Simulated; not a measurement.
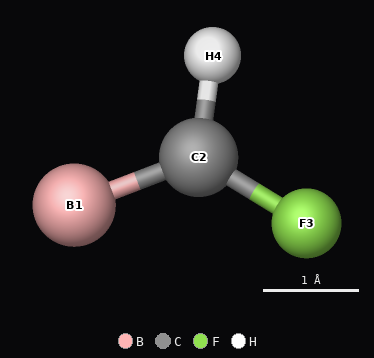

**Figure 1.** The input geometry (ball-and-stick view, seen on its broad side; atoms are numbered from 1 in the order of the input). Bond lengths as drawn: B–C 1.40 Å, C–F 1.34 Å and C–H 1.09 Å.

# Single-point calculation of CHBF

CHBF, multiplicity 2, computed with UKS B3LYP-D4/def2-TZVPP.

The geometry comes from this level: PBE0-D4/def2-TZVP.

**The input**
```yaml
crystal:
  periodic: [false, false, false]
  atoms:
    - {symbol: B, position_ang: [1.171835, -0.550837, -0.093773]}
    - {symbol: C, position_ang: [0.156351, 0.367069, 0.216277]}
    - {symbol: F, position_ang: [-0.773929, 0.863654, -0.612991]}
    - {symbol: H, position_ang: [0.087817, 0.738750, 1.238542]}
basis:
  gaussian: {orbitals: def2-TZVPP}
magnetization: {spin_polarized: true, initial_magnetization: 1}
hamiltonian: {xc: {name: B3LYP}, dispersion: d4}
```

Run as:
```bash
dft run in.yaml --threads 2 --pin off --events-out ev --progress --plain --max-ram 4352MiB
```

**What the program printed**
```
Functional definition: B3LYP
  name "B3LYP"
  cite "Stephens, Devlin, Chabalowski & Frisch, J. Phys. Chem. 98, 11623 (1994) doi:10.1021/j100096a001"
  cite "Becke, Phys. Rev. A 38, 3098 (1988) doi:10.1103/PhysRevA.38.3098"
  cite "Lee, Yang & Parr, Phys. Rev. B 37, 785 (1988) doi:10.1103/PhysRevB.37.785"
  cite "Vosko, Wilk & Nusair, Can. J. Phys. 58, 1200 (1980) doi:10.1139/p80-159"
  parameter a0 = 0.2
  parameter ax = 0.72
  parameter ac = 0.81
  exchange = (1 - a0 - ax)*slater_x + ax*b88_x + a0*exact_x
  correlation = (1 - ac)*vwn_rpa_c + ac*lyp_c
564 factors; their error is unknown
mean field evaluation 1: about -4438.5129 eV, gradient 3.1e1 eV
mean field evaluation 2: about -4429.2097 eV, gradient 4.8e1 eV
mean field evaluation 4: about -4443.1068 eV, gradient 4.0e0 eV
mean field evaluation 8: about -4443.1775 eV, gradient 2.1e-1 eV
mean field evaluation 16: about -4443.1776 eV, gradient 6.7e-4 eV
mean field evaluation 32: about -4443.0569 eV, gradient 7.0e-1 eV
mean field -4443.17764630 eV, -163.2837668077 hartree, gradient 2.0e-5 eV, S^2 0.762904; 4 other end points of the search recorded, 0 dependent functions left out
reference -4443.17783644 eV, -163.2837737950 hartree; 11, 10 occupied and 96, 97 virtual orbitals, 564 factors
Total energy: -4443.25182146 eV, -163.2864926945 hartree
```

**Results in brief**

| quantity | value |
| --- | --- |
| outcome | converged |
| total energy | −4443.2518 eV |
| mean-field energy | −4443.1778 eV |
| dispersion energy | −0.0740 eV |
| ⟨S²⟩ | 0.763 |
| SCF solution under orbital rotations | stable |
| hardware | 2 threads of Arm Neoverse V1, 23 GiB of memory available, shared host |
| wall time | 2.8 s (CPU time 5.2 s) |
| peak memory | 0.16 GiB |
